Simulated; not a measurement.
## Br_O in MgO (Fm-3m), charge −1

Wanted: the geometry of Br_O at charge −1 in MgO (Fm-3m), and the states that it brings. We take a cell of 54 host atoms with 1 O taken out and 1 Br put in.

Main program and level: unnamed code; plane-wave PAW DFT, r2SCAN; relaxation and single points of a defect supercell at fixed charge in a uniform background.

## (1) Starting point

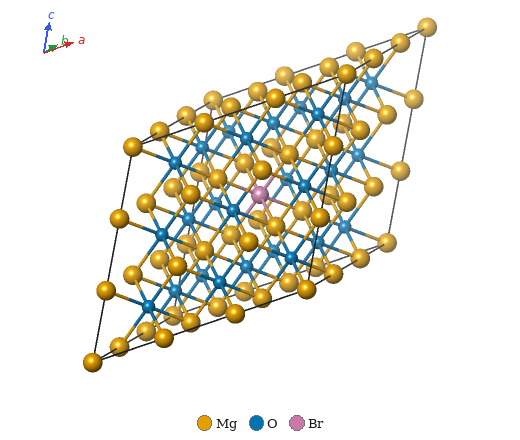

Start, viewed slightly off an axis; magnesium orange, oxygen blue, bromine pink. Bonds to atoms that aren't drawn are left out. Some periodic images of atoms are drawn too.

The cell holds 54 atoms: 27 Mg, 26 O and 1 Br. Cell: a = 8.925 Å, b = 8.925 Å, c = 8.925 Å, α = 60.0°, β = 60.0°, γ = 60.0°. It derives from MgO (space group Fm-3m). Nearest the centre at fractional (0.500, 0.500, 0.500): Br28 at 0.00 Å, Mg51 at 2.10 Å, Mg47 at 2.10 Å, Mg35 at 2.10 Å, Mg45 at 2.10 Å, Mg29 at 2.10 Å, Mg33 at 2.10 Å, O30 at 2.98 Å. The cell carries charge −1.

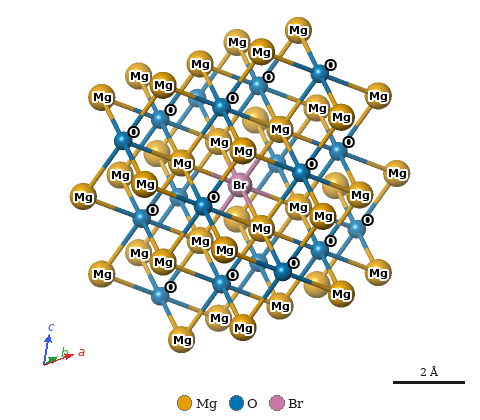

The atoms within 5 Å of the centre.

The host's dielectric constants go in as inputs: 3.24 for the electrons alone, 10.37 with the ions, from a response run on this crystal (DFPT, PBEsol) at that run's own cell.

The cell's shortest repeat is 8.9 Å.

## (2) Relaxation, r2SCAN

Random displacements of about 0.05 Å break the site symmetry at the start, so that the relaxation can reach a distorted minimum if there is one. Forces are taken at one point at (¼, ¼, ¼). The cell holds 1 electron more than the neutral one, with a uniform background that keeps it neutral on the whole.

qm1.relax/input.yaml

```yaml
crystal:
  lattice:
    - [0.0, 6.31124291, 6.31124291]
    - [6.31124291, 0.0, 6.31124291]
    - [6.31124291, 6.31124291, 0.0]
  atoms:
    - { symbol: Mg, position: [0.0, 0.0, 0.0] }
    - { symbol: O, position: [0.16666667, 0.16666667, 0.16666667] }
    - { symbol: Mg, position: [0.0, 0.0, 0.33333333] }
    - { symbol: O, position: [0.16666667, 0.16666667, 0.5] }
    - { symbol: Mg, position: [0.0, 0.0, 0.66666667] }
    - { symbol: O, position: [0.16666667, 0.16666667, 0.83333333] }
    - { symbol: Mg, position: [0.0, 0.33333333, 0.0] }
    - { symbol: O, position: [0.16666667, 0.5, 0.16666667] }
    - { symbol: Mg, position: [0.0, 0.33333333, 0.33333333] }
    - { symbol: O, position: [0.16666667, 0.5, 0.5] }
    - { symbol: Mg, position: [0.0, 0.33333333, 0.66666667] }
    - { symbol: O, position: [0.16666667, 0.5, 0.83333333] }
    - { symbol: Mg, position: [0.0, 0.66666667, 0.0] }
    - { symbol: O, position: [0.16666667, 0.83333333, 0.16666667] }
    - { symbol: Mg, position: [0.0, 0.66666667, 0.33333333] }
    - { symbol: O, position: [0.16666667, 0.83333333, 0.5] }
    - { symbol: Mg, position: [0.0, 0.66666667, 0.66666667] }
    - { symbol: O, position: [0.16666667, 0.83333333, 0.83333333] }
    - { symbol: Mg, position: [0.33333333, 0.0, 0.0] }
    - { symbol: O, position: [0.5, 0.16666667, 0.16666667] }
    - { symbol: Mg, position: [0.33333333, 0.0, 0.33333333] }
    - { symbol: O, position: [0.5, 0.16666667, 0.5] }
    - { symbol: Mg, position: [0.33333333, 0.0, 0.66666667] }
    - { symbol: O, position: [0.5, 0.16666667, 0.83333333] }
    - { symbol: Mg, position: [0.33333333, 0.33333333, 0.0] }
    - { symbol: O, position: [0.5, 0.5, 0.16666667] }
    - { symbol: Mg, position: [0.33333333, 0.33333333, 0.33333333] }
    - { symbol: Br, position: [0.5, 0.5, 0.5] }
    - { symbol: Mg, position: [0.33333333, 0.33333333, 0.66666667] }
    - { symbol: O, position: [0.5, 0.5, 0.83333333] }
    - { symbol: Mg, position: [0.33333333, 0.66666667, 0.0] }
    - { symbol: O, position: [0.5, 0.83333333, 0.16666667] }
    - { symbol: Mg, position: [0.33333333, 0.66666667, 0.33333333] }
    - { symbol: O, position: [0.5, 0.83333333, 0.5] }
    - { symbol: Mg, position: [0.33333333, 0.66666667, 0.66666667] }
    - { symbol: O, position: [0.5, 0.83333333, 0.83333333] }
    - { symbol: Mg, position: [0.66666667, 0.0, 0.0] }
    - { symbol: O, position: [0.83333333, 0.16666667, 0.16666667] }
    - { symbol: Mg, position: [0.66666667, 0.0, 0.33333333] }
    - { symbol: O, position: [0.83333333, 0.16666667, 0.5] }
    - { symbol: Mg, position: [0.66666667, 0.0, 0.66666667] }
    - { symbol: O, position: [0.83333333, 0.16666667, 0.83333333] }
    - { symbol: Mg, position: [0.66666667, 0.33333333, 0.0] }
    - { symbol: O, position: [0.83333333, 0.5, 0.16666667] }
    - { symbol: Mg, position: [0.66666667, 0.33333333, 0.33333333] }
    - { symbol: O, position: [0.83333333, 0.5, 0.5] }
    - { symbol: Mg, position: [0.66666667, 0.33333333, 0.66666667] }
    - { symbol: O, position: [0.83333333, 0.5, 0.83333333] }
    - { symbol: Mg, position: [0.66666667, 0.66666667, 0.0] }
    - { symbol: O, position: [0.83333333, 0.83333333, 0.16666667] }
    - { symbol: Mg, position: [0.66666667, 0.66666667, 0.33333333] }
    - { symbol: O, position: [0.83333333, 0.83333333, 0.5] }
    - { symbol: Mg, position: [0.66666667, 0.66666667, 0.66666667] }
    - { symbol: O, position: [0.83333333, 0.83333333, 0.83333333] }
  host:
    repeats: [3, 3, 3]
    atoms:
      - { symbol: Mg, position: [0.0, 0.0, 0.0] }
      - { symbol: O, position: [0.5, 0.5, 0.5] }
total_charge: -1
basis:
  ecutwfc: 500
  xc_grid: 2
hamiltonian:
  xc: r2scan
  pseudopotentials: { kind: paw, paw: { folder: soft_1 } }
kpoints:
  mp_grid: { grid: [1, 1, 1], shift: [0.25, 0.25, 0.25] }
scf:
  occupations: { method: fixed }
  max_iter: 80
output:
  forces: true
  charged_corrections:
    epsilon: 3.24
    static_epsilon: 10.37
    defect_position: [0.5, 0.5, 0.5]
relax:
  f_tol: 0.02
  max_steps: 80
  random_displacement: { amplitude: 0.05, seed: 2793 }
checkpoint:
  write: "../qm1.relax.run"
  compress: false
  write_wavefunctions: true
  write_every: 100000
```

Command:

```
$ dft run input.yaml --threads 4 --pin off --max-ram 7536MiB --backend cpu --events-out ev --progress --plain --runs-dir out
```

Numbers of over 12 decimals in the logs are rounded to 6 here.

The program printed:

```text
[... repeated set-up lines and file paths are left out, and long positions are rounded to six places ...]
Engine: dft, aarch64-unknown-linux-gnu
Pseudopotentials: kind: paw
Pseudopotential: Mg, paw, valence charge 10, recommended cutoff 500 eV (meta_gga), soft_1/Mg.paw
Pseudopotential: O, paw, valence charge 6, recommended cutoff 500 eV (meta_gga), soft_1/O.paw
Pseudopotential: Br, paw, valence charge 7, recommended cutoff 500 eV (meta_gga), soft_1/Br.paw
Functional definition: r2SCAN
  parameter k0 = 0.174
  parameter k1 = 0.065
  parameter a1 = 4.9479
  exchange = r2scan_x(k0 = k0, k1 = k1, a1 = a1)
  correlation = r2scan_c
Crystal: 54 atoms, lattice volume = 502.776 Å³
Basis set: ecut = 500 eV, 12675 PW (Γ), exchange–correlation on 144×144×144 points (8 copies of the dense FFT grid, shifted against one another)
Bands: 271, of which v1, the nominal top of the filled ones, is band 217 counted from 1 (216 counted from 0)
Symmetry: 1 space group operations
k-points: 1
Non-local potential: Mg, projectors of the file, l = 0: 3, l = 1: 2, l = 2: 1
Non-local potential: O, projectors of the file, l = 0: 2, l = 1: 2, l = 2: 1
Non-local potential: Br, projectors of the file, l = 0: 2, l = 1: 2, l = 2: 2
PAW form: soft (Blöchl's): semilocal exchange-correlation on the pseudo side does not see the compensation charge
PAW frozen core: Mg, regenerated for the run's functional (the file was generated under x = pbe(κ = 0.804, μ = 0.219515), c = pbe(β = 0.066725))
PAW frozen core: O, regenerated for the run's functional (the file was generated under x = pbe(κ = 0.804, μ = 0.219515), c = pbe(β = 0.066725))
PAW frozen core: Br, regenerated for the run's functional (the file was generated under x = pbe(κ = 0.804, μ = 0.219515), c = pbe(β = 0.066725))
PAW one-centre angular grid: Mg, 302 points (default); XC on 224 Gauss nodes
PAW one-centre angular grid: O, 302 points (default); XC on 160 Gauss nodes
PAW one-centre angular grid: Br, 302 points (default); XC on 160 Gauss nodes
Initial density: superposition of atomic densities (chi_scale 0.1, normalization cell, long waves kept (reshape's long-wave potential 0.07 eV rms))
Initial wavefunctions: pseudopotential atomic-orbital guess
Functional: x = r2scan, c = r2scan; τ floored in thin density (d = 2e-4 eV/Å³)
SCF iter   1: F=—  HF=-69639.021416 eV  |F-HF|=—  |Δ(HF+E_count)|=         —  Δρ=7.25e-2  dr2=1.45e1  dr2_τ=1.92e0  ethr=3.10e-3  ⟨swp⟩=6.0  Hψ=789  notcnv=0  defer=51
preconditioner: auto → Resta (q_TF=auto, 2.662 Å⁻¹)  ε∞=3.1  [insulator: Δε(μ)=1.568 eV  Ē_g=17.020 eV  n_scr=168 (ndim 8)  ℏωp=24.5 eV  f_vac=0.000  ε∞_Penn≈3.1]
SCF iter   2: F=—  HF=-69645.924867 eV  |F-HF|=—  |Δ(HF+E_count)|=    6.90e0  Δρ=3.72e-2  dr2=4.42e0  dr2_τ=2.26e-1  ethr=3.10e-3  ⟨swp⟩=2.0  Hψ=484  notcnv=0  defer=51
SCF iter   3: F=—  HF=-69649.044117 eV  |F-HF|=—  |Δ(HF+E_count)|=    3.12e0  Δρ=9.13e-3  dr2=2.12e-1  dr2_τ=3.10e-2  ethr=1.02e-3  ⟨swp⟩=4.0  Hψ=419  notcnv=0  defer=51
SCF iter   4: F=—  HF=-69649.204957 eV  |F-HF|=—  |Δ(HF+E_count)|=   1.61e-1  Δρ=3.05e-3  dr2=3.86e-2  dr2_τ=5.06e-3  ethr=4.89e-5  ⟨swp⟩=2.0  Hψ=401  notcnv=0  defer=52
SCF iter   5: F=—  HF=-69649.202137 eV  |F-HF|=—  |Δ(HF+E_count)|=   2.82e-3  Δρ=7.27e-4  dr2=1.46e-3  dr2_τ=1.45e-4  ethr=8.90e-6  ⟨swp⟩=3.0  Hψ=332  notcnv=0  defer=52
SCF iter   6: F=—  HF=-69649.204889 eV  |F-HF|=—  |Δ(HF+E_count)|=   2.75e-3  Δρ=2.16e-4  dr2=1.56e-4  dr2_τ=1.95e-5  ethr=3.36e-7  ⟨swp⟩=2.0  Hψ=332  notcnv=0  defer=52
SCF iter   7: F=-69649.204903 eV  HF=-69649.204899 eV  |F-HF|=4.07e-6  |Δ(HF+E_count)|=   1.01e-5  Δρ=5.59e-5  dr2=8.48e-6  dr2_τ=1.20e-6  ethr=2.30e-9  ⟨swp⟩=3.0  Hψ=930  notcnv=0
SCF 1 converged in 7 iterations: F = -69649.204903 eV  dr2 = 8.48e-6
  greatest PAW one-centre occupation: 1.000 electrons in one spin orbital (limit 2), on the Mg atom at site 46 (counted from 0), in its partial waves of l = 0
relax step   1: F+E_penalty+E_count = -69649.20490305 eV  Δ(F+E_penalty+E_count) = +0.000e0 eV  max|allowed force component| = 8.147e0 eV/Å  Δτ_max = 0.0000 Å  (7 SCF iters, dr2 threshold 1.00e-5 eV, accepted)
[... the SCF cycles and remarks between the steps are left out from here to the last step ...]
relax step   2: F+E_penalty+E_count = -69654.56522139 eV  Δ(F+E_penalty+E_count) = -5.360e0 eV  max|allowed force component| = 2.195e0 eV/Å  Δτ_max = 0.1997 Å  (6 SCF iters, dr2 threshold 1.00e-4 eV, accepted)
relax step   3: F+E_penalty+E_count = -69655.33733944 eV  Δ(F+E_penalty+E_count) = -7.721e-1 eV  max|allowed force component| = 9.956e-2 eV/Å  Δτ_max = 0.1065 Å  (6 SCF iters, dr2 threshold 1.00e-4 eV, accepted)
relax step   4: F+E_penalty+E_count = -69655.34616722 eV  Δ(F+E_penalty+E_count) = -8.828e-3 eV  max|allowed force component| = 4.072e-2 eV/Å  Δτ_max = 0.0118 Å  (6 SCF iters, dr2 threshold 6.20e-7 eV, accepted)
SCF iter   1: F=—  HF=-69655.346416 eV  |F-HF|=—  |Δ(HF+E_count)|=         —  Δρ=3.23e-4  dr2=2.48e-4  dr2_τ=2.95e-3  ethr=6.49e-7  ⟨swp⟩=5.0  Hψ=487  notcnv=0  defer=52
SCF iter   2: F=—  HF=-69655.346495 eV  |F-HF|=—  |Δ(HF+E_count)|=   7.92e-5  Δρ=1.72e-4  dr2=6.85e-5  dr2_τ=7.79e-6  ethr=5.72e-8  ⟨swp⟩=2.0  Hψ=399  notcnv=0  defer=50
SCF iter   3: F=—  HF=-69655.347105 eV  |F-HF|=—  |Δ(HF+E_count)|=   6.10e-4  Δρ=3.06e-5  dr2=2.42e-6  dr2_τ=7.13e-7  ethr=1.58e-8  ⟨swp⟩=2.0  Hψ=442  notcnv=0  defer=45
SCF iter   4: F=—  HF=-69655.347107 eV  |F-HF|=—  |Δ(HF+E_count)|=   1.84e-6  Δρ=1.08e-5  dr2=2.46e-7  dr2_τ=3.40e-8  ethr=5.58e-10  ⟨swp⟩=2.0  Hψ=432  notcnv=0  defer=45
SCF iter   5: F=-69655.347107 eV  HF=-69655.347107 eV  |F-HF|=2.67e-8  |Δ(HF+E_count)|=   1.98e-7  Δρ=4.57e-6  dr2=7.33e-8  dr2_τ=8.34e-9  ethr=2.30e-11  ⟨swp⟩=4.0  Hψ=807  notcnv=0
SCF 5 converged in 5 iterations: F = -69655.347107 eV  dr2 = 7.33e-8
relax step   5: F+E_penalty+E_count = -69655.34710679 eV  Δ(F+E_penalty+E_count) = -9.396e-4 eV  max|allowed force component| = 4.846e-3 eV/Å  Δτ_max = 0.0033 Å  (5 SCF iters, accepted)
NSCF: frozen V_eff on 1 k-points
the band table was solved once a step of the walk had ended and its energy, with any forces and stress, was formed, with the checks that follow a solve (1120 applications of the Hamiltonian). They found nothing against the state; [...]
iter 1 solved again at ethr=1.68e-11 eV; its pass at ethr=3.10e-3 eV (dr2=7.30e-8 eV) is discarded
SCF iter   1: F=—  HF=-69655.347107 eV  |F-HF|=—  |Δ(HF+E_count)|=         —  Δρ=4.57e-6  dr2=7.32e-8  dr2_τ=8.33e-9  ethr=1.68e-11  ⟨swp⟩=1.0  Hψ=753  notcnv=0
SCF iter   2: F=-69655.347107 eV  HF=-69655.347107 eV  |F-HF|=5.31e-9  |Δ(HF+E_count)|=   1.32e-9  Δρ=1.61e-6  dr2=8.28e-9  dr2_τ=1.55e-9  ethr=1.68e-11  ⟨swp⟩=3.0  Hψ=601  notcnv=0
SCF 6 converged in 2 iterations: F = -69655.347107 eV  dr2 = 8.28e-9
NSCF: frozen V_eff on 1 k-points
the band table was solved once a step of the walk had ended and its energy, with any forces and stress, was formed, with the checks that follow a solve (794 applications of the Hamiltonian). They found nothing against the state; [...]
SCF converged after 2 iterations
Free energy (F): -69655.347107 eV
Harris-Foulkes:  -69655.347107 eV  (|F-HF|=5.31e-9)
Internal energy: -69655.347107 eV  (E = F + TS)
E sigma→0 (E₀):  -69655.347107 eV
Fermi energy:    14.223641 eV
--- Per-component energies (eV) ---
  E_band       = -8267.929754
  E_kinetic    = 6616.806433
  E_local      = -45689.107964  (includes V_loc(G=0)·N_el)
  E_nonlocal   = 6668.344509
  E_hartree    = 15256.688002
  E_xc         = -2801.278168
  E_vxc        = -3889.107094  (∫ρ·V_xc dr)
  E_paw        = -14836.278334  (= ΣΔE_a)
  E_vpaw       = -2733.476382  (= ΣTr[D̂ρ^β])
  E_aug_tail   = 0.007016  (compensation charges beyond the density's cutoff)
  E_vtau       = 245.228013  (kinetic-family band-sum trace: ∫τ·v_τ [+ j·A + Jᵃ·Aᵃ] dr)
  E_ewald      = -34868.832320
  E_core_change = -1.696280  (= ΣΔE_core)
  E_smearing   = -0.000000  (= −TS)
  E_closure    = -0.000000  (closes the sum)
  E_deformation_potential = -18.691863  (in the stress; not in F)
  Σ components = -69655.347107   (vs F -69655.347107, Δ=0.00e0)
--- Forces (eV/Å), atoms counted from 1 ---
  atom   1  Mg    -0.00217485     0.00045424     0.00108468
  atom   2  O     -0.00132905     0.00009696     0.00099140
  [... 9 atoms left out ...]
  atom  12  O     -0.00139978     0.00027980    -0.00096226
  [... 15 atoms left out ...]
  atom  28  Br    -0.00067976    -0.00011360    -0.00086465
  atom  29  Mg    -0.00030369    -0.00107067    -0.00060303
  atom  30  O     -0.00033484     0.00081916     0.00006034
  [... 1 atom left out ...]
  atom  32  O      0.00127746     0.00154950     0.00063635
  atom  33  Mg    -0.00102790    -0.00120816    -0.00166890
  [... 1 atom left out ...]
  atom  35  Mg     0.00382248     0.00038699     0.00069318
  [... 9 atoms left out ...]
  atom  45  Mg    -0.00103088     0.00015301     0.00140778
  [... 1 atom left out ...]
  atom  47  Mg    -0.00004810     0.00115325     0.00314619
  [... 3 atoms left out ...]
  atom  51  Mg    -0.00051131     0.00261975     0.00068010
  [... 3 atoms left out ...]
  max |Σ_I F_I| component: 1.20e-2 eV/Å
--- Charged-cell corrections in eV (Makov–Payne, q = -1.000 e, ε = 10.370) ---
  F (periodic)     = -69655.347107  (uncorrected; the corrections below are reported, never added to it)
  E_corr1          = +0.252188  (monopole, q²α_M/2εL)
  F Makov-Payne    = -69655.094919  (F + E_corr1; no measured alignment; for a localised charge, not one spread in a band: unchecked)
  no potential alignment in this run, which stands beside a crystal: run the host's input off dft write-host-input, and read the two finished runs by dft place-levels (neither reads a slab, a wire or a sheet, whose cell leaves a vacuum)
--- Band table (eV) ---
  k-point 0: bands = ["-67.1742", "-67.1740", "-67.1732", "-67.1731", [... 263 left out ...] "21.4997", "21.5606", "21.6790", "21.7581"]
--- Relaxed structure (5 steps of the walk, 5 accepted, 0 SCFs on fresh bases) ---
  F+E_penalty+E_count = -69655.34710679 eV   max|allowed force component| = 4.846e-3 eV/Å
  atoms:
    - { symbol: Mg, position: [-3.129424172032072e-5, 4.4488838704317176e-5, -0.000211] }
    - { symbol: O, position: [0.166328, 0.166411, 0.166143] }
    [... 9 atoms left out ...]
    - { symbol: O, position: [0.165664, 0.500067, 0.834061] }
    [... 15 atoms left out ...]
    - { symbol: Br, position: [0.499979, 0.500050, 0.499786] }
    - { symbol: Mg, position: [0.313299, 0.313391, 0.686425] }
    - { symbol: O, position: [0.500021, 0.500096, 0.833967] }
    [... 1 atom left out ...]
    - { symbol: O, position: [0.499973, 0.834333, 0.165463] }
    - { symbol: Mg, position: [0.313308, 0.686707, 0.313125] }
    [... 1 atom left out ...]
    - { symbol: Mg, position: [0.313310, 0.686695, 0.686446] }
    [... 9 atoms left out ...]
    - { symbol: Mg, position: [0.686593, 0.313381, 0.313134] }
    [... 1 atom left out ...]
    - { symbol: Mg, position: [0.686618, 0.313364, 0.686469] }
    [... 3 atoms left out ...]
    - { symbol: Mg, position: [0.686621, 0.686728, 0.313110] }
    [... 3 atoms left out ...]
```

The job ended after 66 s (4 threads of Arm Neoverse V1, shared host; peak memory 1.5 GiB; 4.2 min of CPU time).

Step by step:

| step | energy less that of the first step (eV) | largest force component (eV/Å) |
| --- | --- | --- |
| 1 | 0.0000 | 8.1469 |
| 2 | -5.3603 | 2.1951 |
| 3 | -6.1324 | 0.0996 |
| 4 | -6.1413 | 0.0407 |
| 5 | -6.1422 | 0.0048 |

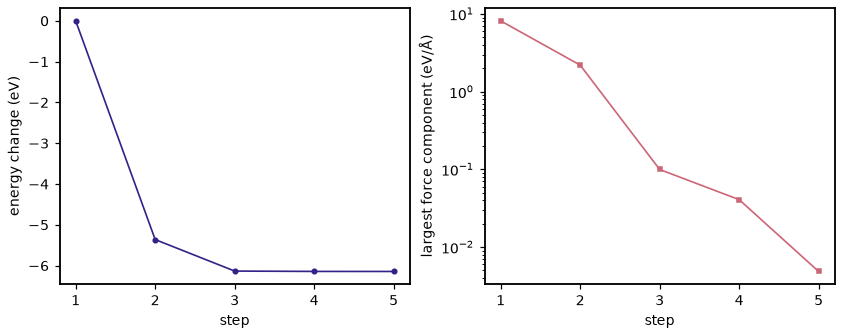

Energy and largest force along the relaxation.

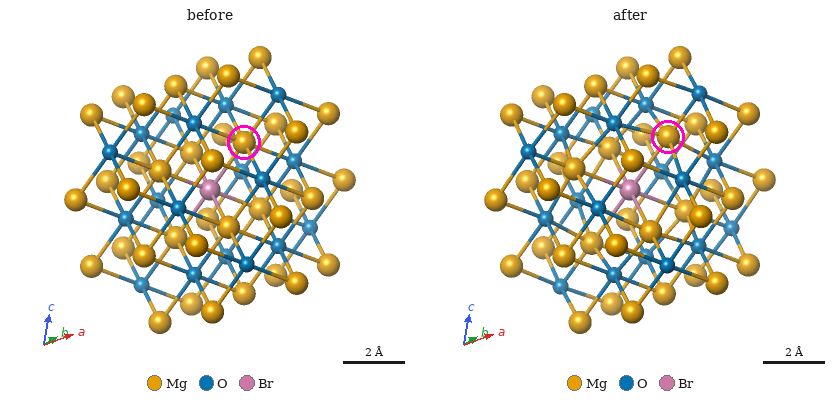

Before and after: the atoms that start within 5 Å of the centre. Mg47, which moves most, is ringed if it is among them.

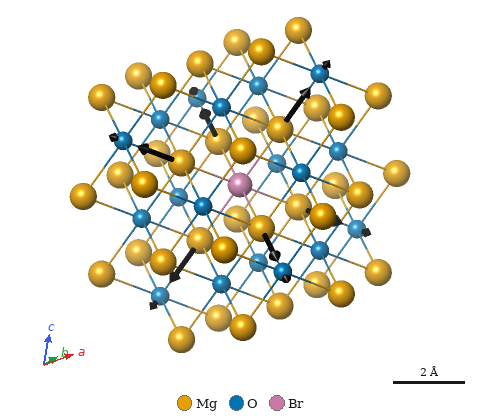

Displacements in the relaxation from the typed sites near the centre, exaggerated; the longest in the cell stands for 0.25 Å.

The atoms that moved most (Å, from the sites as typed, ahead of the random displacement):

| atom | dx | dy | dz | length |
| --- | --- | --- | --- | --- |
| Mg47 | 0.000 | 0.252 | 0.000 | 0.252 |
| Mg51 | 0.000 | 0.000 | 0.252 | 0.252 |
| Mg29 | 0.000 | 0.000 | -0.252 | 0.252 |
| Mg35 | 0.252 | 0.000 | 0.000 | 0.252 |
| Mg33 | 0.000 | -0.252 | 0.000 | 0.252 |
| Mg45 | -0.252 | 0.000 | 0.000 | 0.252 |
| O42 | 0.000 | 0.060 | 0.000 | 0.060 |
| O50 | 0.000 | 0.000 | 0.060 | 0.060 |

The largest force component ends at 0.0048 eV/Å, within the tolerance of 0.02 eV/Å. The energy fell by 6.14 eV, counted from the randomly displaced start.

Neighbours of Br28 at the end:

```csv
atom,distance (Å)
Mg35,2.356
Mg51,2.356
Mg47,2.356
Mg45,2.356
Mg33,2.356
Mg29,2.356
O46,2.983
O30,2.983
O34,2.983
O26,2.983
O10,2.983
O22,2.983
O44,2.984
O12,2.984
O40,2.984
O24,2.984
```

(Continued in part 2 of 2.)

[Logs are printed without paths, hosts, clocks, repeated set-up lines and the standing remarks that a program may print on its own settings, such as how far it seeks lower states.]

[Hosts, paths, dates, database ids (printed as entryN), source tags and the programs' standing remarks are cut or masked in the printed files.]

[A defect's name tells the site on which it was built; relaxed atoms can leave that site.]

[For some hosts the program warned that the k-mesh of the response run may be too coarse for force constants and the static dielectric constant; such warnings are not shown here.]
